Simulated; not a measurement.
# Relaxation around Ti on the Ga site in GaAs

Ti on the Ga site in GaAs, a crystal with space group F4̄3m: neutral, in a supercell of 64 atoms whose total spin moment was set to 1 μB. The atoms were relaxed with r²SCAN.

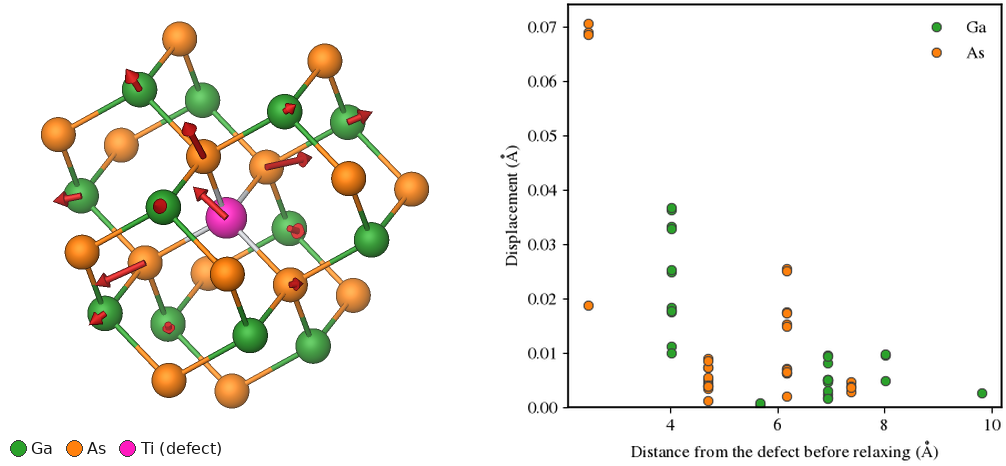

Left: the surroundings of the defect before relaxing, with arrows 21 times as long as the displacements. Right: how far each other atom moves.

The nearest neighbours of the Ti atom are four As. Their distance from it grows from 2.45 to 2.51 Å on average. The largest displacement of another atom is 0.07 Å; beyond 5.7 Å, half the shortest distance between a defect and its periodic image, no atom moves by more than 0.03 Å.

The run (relaxation of atoms, r2SCAN, spin-polarised, TiGa31As32, 64 atoms, k-mesh 1×1×1, cutoff 500 eV) took 29 s on 1 × NVIDIA GB200 (shared by up to 2 runs) with 32 threads of Arm Neoverse V2, shared host.
